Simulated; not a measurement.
# Single-point calculation of CH₉NSi

System: CH₉NSi.
Method: RKS PBE0-D4/def2-TZVPP.

The geometry is a transition state. The reaction was set up to form Si1–H8 and N2–H7 and to break Si1–N2 and H7–H8 (atoms counted from 1 in the order of the input); sticks are drawn by distance alone. The geometry comes from this level: PBE0-D4/def2-TZVP.

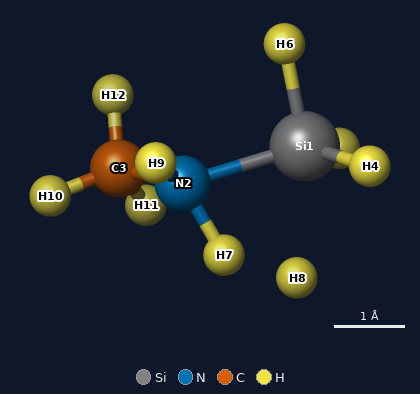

Fig. 1: The structure (ball-and-stick view, seen at a tilt; atoms are numbered from 1 in the order of the input). Bond lengths as drawn: C–H 1.09 Å, C–N 1.46 Å, H–N 1.02 to 1.20 Å, H–Si 1.48 to 1.52 Å and N–Si 1.87 Å.

Summary

```json
{"quantity": "outcome", "value": "converged"}
{"quantity": "total energy", "value": "−10543.9602 eV"}
{"quantity": "mean-field energy", "value": "−10543.7797 eV"}
{"quantity": "dispersion energy", "value": "−0.1805 eV"}
{"quantity": "SCF solution under orbital rotations", "value": "stable"}
{"quantity": "HOMO", "value": "−6.28 eV"}
{"quantity": "LUMO", "value": "0.42 eV"}
{"quantity": "hardware", "value": "4 threads of Arm Neoverse V1, 23 GiB of memory available, shared host"}
{"quantity": "wall time", "value": "2.1 s (CPU time 7.6 s)"}
{"quantity": "peak memory", "value": "0.44 GiB"}
```

Input file
```yaml
crystal:
  periodic: [false, false, false]
  atoms:
    - {symbol: Si, position_ang: [0.119150, 0.641808, 1.186980]}
    - {symbol: N, position_ang: [0.516674, -0.004715, -0.517863]}
    - {symbol: C, position_ang: [-0.333316, -1.095269, -0.989599]}
    - {symbol: H, position_ang: [0.942472, 1.792004, 1.626391]}
    - {symbol: H, position_ang: [-1.284587, 0.539783, 1.652339]}
    - {symbol: H, position_ang: [0.768103, -0.524705, 1.910719]}
    - {symbol: H, position_ang: [0.033343, 1.070807, -0.728621]}
    - {symbol: H, position_ang: [-0.566113, 1.853249, -0.118566]}
    - {symbol: H, position_ang: [1.503414, -0.177356, -0.686737]}
    - {symbol: H, position_ang: [-0.078729, -1.371852, -2.013583]}
    - {symbol: H, position_ang: [-1.369936, -0.748402, -0.973806]}
    - {symbol: H, position_ang: [-0.250374, -1.975451, -0.347654]}
basis:
  gaussian: {orbitals: def2-TZVPP}
hamiltonian: {xc: pbe0, dispersion: d4}
output: {orbitals: {seedname: orbitals}}
```

Launched with:
```bash
dft run in.yaml --threads 4 --pin off --events-out ev --progress --plain --max-ram 9574MiB
```

The program's output
```
Functional definition: PBE0
  name "PBE0"
  cite "Adamo & Barone, J. Chem. Phys. 110, 6158 (1999) doi:10.1063/1.478522"
  cite "Perdew, Burke & Ernzerhof, Phys. Rev. Lett. 77, 3865 (1996) doi:10.1103/PhysRevLett.77.3865"
  parent pbe
  parameter a = 0.25
  parameter kappa = 0.804
  parameter beta = 0.06672455060314922
  exchange = (1 - a)*pbe_x(kappa = kappa, mu = beta*pi^2/3) + a*exact_x
  correlation = pbe_c(beta = beta)
1157 factors; their error is unknown
mean field evaluation 1: about -10538.3471 eV, gradient 5.1e1 eV
mean field evaluation 2: about -10533.3732 eV, gradient 6.9e1 eV
mean field evaluation 4: about -10543.7505 eV, gradient 3.2e0 eV
mean field evaluation 8: about -10543.7696 eV, gradient 2.7e-2 eV
mean field evaluation 16: about -10543.7797 eV, gradient 2.4e-5 eV
mean field -10543.77966150 eV, -387.4767557298 hartree, gradient 2.4e-5 eV, S^2 0.000000; 0 other end points of the search recorded, 0 dependent functions left out
reference -10543.77969316 eV, -387.4767568931 hartree; 18, 18 occupied and 212, 212 virtual orbitals, 1157 factors
Total energy: -10543.96017200 eV, -387.4833893682 hartree
```

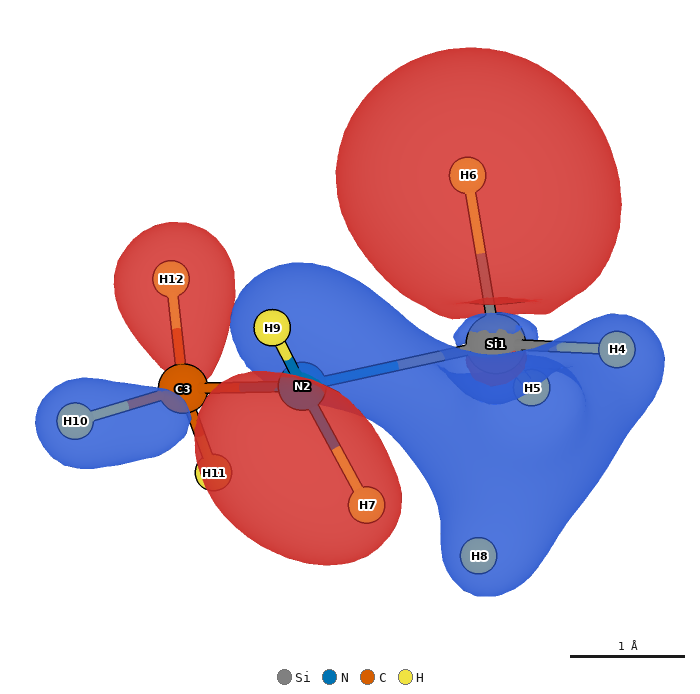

Fig. 2: The HOMO−1 at ±0.1 Å⁻³ᐟ² (red and blue are the two phases), seen at a tilt. By Hirshfeld shares it lies mainly on H6 (30 %), Si1 (30 %) and N2 (20 %). Its energy is −8.38 eV.

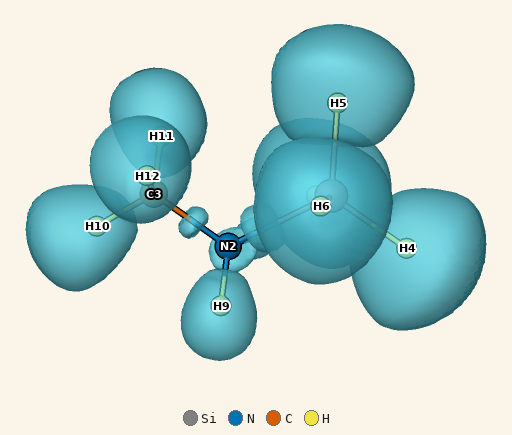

Fig. 3: Isosurface of the ELF at 0.85 (cyan), seen from the side. Only the valence region is drawn (cores and ρ < 0.01 e/Å³ removed).

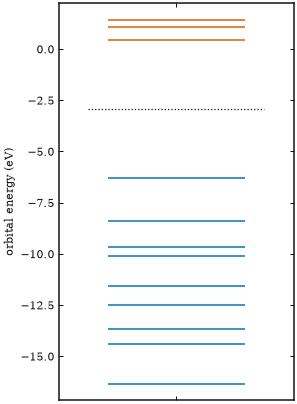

Fig. 4: Orbital energies near the frontier; the dotted line parts filled from empty levels, and levels within 0.02 eV of each other stand side by side. Highest filled −6.28 eV, lowest empty 0.42 eV, 6.70 eV apart.
